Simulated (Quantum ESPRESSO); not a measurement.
# InAs (F-43m): converging a phonon run, part 3 of 3

Wanted: convergence of the phonon frequencies of InAs (F-43m).

Quantum ESPRESSO 7.5; DFT LDA, scalar-relativistic, plane waves, GBRV ultrasoft pseudopotentials.

So far. Step 17 (Linear response at Γ, k mesh 14×14×14): The highest optical mode lies at 217.2 cm⁻¹, -0.0 from the run before. The relaxed cell has a = 6.021 Å (conventional setting).

The database entry behind the starting cell differs from later determinations by our own check (about 0.4 % short), so it need not match the best structure at ambient conditions.

## (18) Ground state, k mesh 16×16×16

Contents of scf.in:

```
 &control
    calculation='scf',
    prefix='x',
    outdir='./tmp',
    pseudo_dir='./pseudo',
    tprnfor=.true.,
    tstress=.true.,
 /
 &system
    ibrav=2,
    celldm(1)=11.37769479,
    nat=2,
    ntyp=2,
    ecutwfc=50.0,
    ecutrho=400.0,
    occupations='smearing',
    smearing='mv',
    degauss=0.02,
 /
 &electrons
    conv_thr=1.0d-12,
    mixing_beta=0.7,
    electron_maxstep=100,
 /
ATOMIC_SPECIES
 In    114.8180  In.upf
 As     74.9216  As.upf
ATOMIC_POSITIONS crystal
 In     0.000000000   0.000000000   0.000000000
 As     0.250000000   0.250000000   0.250000000
K_POINTS automatic
 16 16 16 0 0 0
```

Started as:

```sh
$ OMP_NUM_THREADS=1 mpirun -n 8 pw.x -nk 8 -in scf.in > scf.out
```

Log:

```text
[banners, grids, parts of the stress and lines that vanish by symmetry left out]
[banner, memory and clock lines left out]
Program PWSCF v.7.5

[...]
kinetic-energy cutoff     =      50.0000  Ry
     charge density cutoff     =     400.0000  Ry
     scf convergence threshold =      1.0E-12
[...]
Exchange-correlation= SLA  PZ   NOGX NOGC
                           (   1   1   0   0   0   0   0)
[...]
24 Sym. Ops. (no inversion) found
[...]
number of k points=   145  Marzari-Vanderbilt smearing, width (Ry)=  0.0200
[...]
End of self-consistent calculation
[...]
the Fermi energy is     6.9682 ev
[...]
!    total energy              =    -172.94952289 Ry
[...]
convergence has been achieved in  11 iterations
[...]
atom    1 type  1   force =     0.00000000    0.00000000    0.00000000
     atom    2 type  2   force =     0.00000000    0.00000000    0.00000000
     Total force =     0.000000     Total SCF correction =     0.000000
[...]
total   stress  (Ry/bohr**3)                   (kbar)     P=        3.25
[...]
XML data file, charge density, pseudopotentials, collected wavefunctions
```

The job ended after 14 s (8 MPI ranks of Arm Neoverse V2, shared host).

## (19) Linear response at Γ, k mesh 16×16×16

It starts from a fresh copy of the ground state of step 18.

Contents of ph.in:

```
phonons
 &inputph
    prefix='x',
    outdir='./tmp',
    fildyn='s.dyn',
    tr2_ph=1.0d-18,
    alpha_mix(1)=0.4,
    nmix_ph=8,
 /
0.000000000000 0.000000000000 0.000000000000
```

Started as:

```sh
$ OMP_NUM_THREADS=1 mpirun -n 8 ph.x -nk 8 -in ph.in > ph.out
```

Log:

```text
[banners, grids, parts of the stress and lines that vanish by symmetry left out]
[banner, memory and clock lines left out]
Program PHONON v.7.5

[...]
Exchange-correlation= PZ
                           (   1   1   0   0   0   0   0)
[...]
kinetic-energy cut-off    =      50.0000  Ry
     charge density cut-off    =     400.0000  Ry
     convergence threshold     =      1.0E-18
[...]
Exchange-correlation= PZ
                           (   1   1   0   0   0   0   0)
[...]
q = (   0.0000000   0.0000000   0.0000000 )
     25 Sym.Ops. (with q -> -q+G )
     G cutoff = 1311.6224  (  49757 G-vectors)     FFT grid: ( 54, 54, 54)
     G cutoff =  655.8112  (  17477 G-vectors)  smooth grid: ( 40, 40, 40)
     number of k points=   145  Marzari-Vanderbilt smearing, width (Ry)=  0.0200
[...]
Mode symmetry, T_d (-43m)  point group:
[...]
Representation #   1 modes #   1   2   3
[...]
End of self-consistent calculation
     Convergence has been achieved
     Representation #   2 modes #   4   5   6
[...]
End of self-consistent calculation
     Convergence has been achieved
[...]
q = (    0.000000000   0.000000000   0.000000000 )
[...]
freq (    1) =      -0.178224 [THz] =      -5.944912 [cm-1]
     freq (    2) =      -0.178224 [THz] =      -5.944912 [cm-1]
     freq (    3) =      -0.178224 [THz] =      -5.944912 [cm-1]
     freq (    4) =       6.512551 [THz] =     217.235310 [cm-1]
     freq (    5) =       6.512551 [THz] =     217.235310 [cm-1]
     freq (    6) =       6.512551 [THz] =     217.235310 [cm-1]
[...]
Mode symmetry, T_d (-43m)  point group:
     freq (   1-   3) =         -5.9  [cm-1]   --> T_2  G_15 P_4   I+R
     freq (   4-   6) =        217.2  [cm-1]   --> T_2  G_15 P_4   I+R
```

The job ended after 3.2 min (8 MPI ranks).

The highest optical mode lies at 217.2 cm⁻¹, -0.0 from the run before.

## (20) The series together: k divisions

No sum rule. Series, by row:

```
k divisions (longest)  mode 1 (cm⁻¹)  mode 2 (cm⁻¹)  mode 3 (cm⁻¹)  mode 4 (cm⁻¹)  mode 5 (cm⁻¹)  mode 6 (cm⁻¹)  pressure (GPa)  CPU time (s)
                    4          -5.91          -5.91          -5.91          212.8          212.8          212.8             0.8         302.6
                    6          -5.98          -5.98          -5.98            211            211            211            0.28         382.9
                    8          -5.94          -5.94          -5.94          212.9          212.9          212.9            0.22         533.7
                   10          -5.92          -5.92          -5.92          217.3          217.3          217.3            0.36         677.4
                   12          -5.93          -5.93          -5.93          217.3          217.3          217.3            0.33         895.9
                   14          -5.95          -5.95          -5.95          217.2          217.2          217.2            0.32          1199
                   16          -5.94          -5.94          -5.94          217.2          217.2          217.2            0.33          1643
```

Shifts of the modes along the series. The frequency less that of the tightest run, optical mode 1 by k divisions:

```
k divisions  frequency less that of the tightest run, optical mode 1 (cm⁻¹)
       4.00                                                           -4.47
       6.00                                                           -6.23
       8.00                                                           -4.33
      10.00                                                            0.05
      12.00                                                            0.03
      14.00                                                            0.01
      16.00                                                               0
```

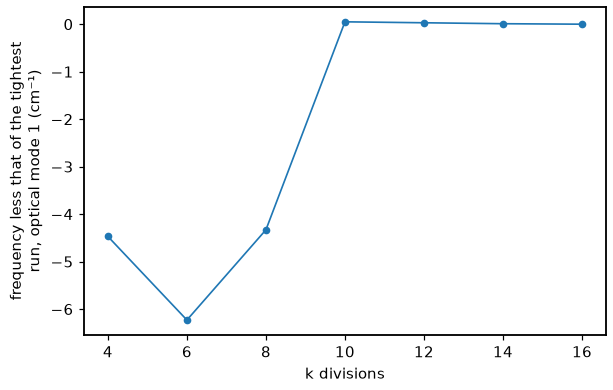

Frequency less that of the tightest run, optical mode 1, plotted against k divisions.

The optical modes lie up to 6.2 cm⁻¹ from the reference run of the series, and 0.01 cm⁻¹ in the run next to it. These are the frequencies of ph.x before the sum rule.

## (21) Summary of results

```yaml
space_group_after_relaxation: F-43m
volume_per_atom: 27.3 Å³
highest_optical_zone_centre_mode_no_lo_to_term: 217.4 cm⁻¹
imaginary_optical_modes_at_the_zone_centre_no_q_mesh_in_this_session: none
shift_between_the_two_tightest_values_of_k_divisions: 0.0100 cm⁻¹
```

The step to the tightest k divisions moves no mode (acoustic ones at Γ apart) by more than 0.05 cm⁻¹, and from k divisions 10 on these modes hold within 1 cm⁻¹ of the tightest run. Over the series in k divisions the highest listed mode runs from 211.0 to 217.3 cm⁻¹ and the CPU time spans a factor of 5.4. At the LDA level the optical modes of InAs (F-43m) at the zone centre lie at 217 cm⁻¹. The base run is for a cell under 0.36 GPa; after a relaxation such a stress comes from settings that changed since (cutoff, k mesh or smearing). These are harmonic frequencies at zero temperature: anharmonic shifts and linewidths and thermal expansion are left out. In a metal the frequencies hang on the k mesh and the smearing, most of all near Kohn anomalies. This level closes the gap of a semiconductor at Γ; on a mesh that holds Γ the partly filled states there soften the zone-centre modes by up to a few per cent.

[Host names and launcher messages were left out of these logs when they were recorded.]

[Logs are printed without paths, hosts, clocks, repeated set-up lines and the standing remarks that a program may print on its own settings, such as how far it seeks lower states.]

[Hosts, paths, dates, database ids (printed as entryN), source tags and the programs' standing remarks are cut or masked in the printed files.]
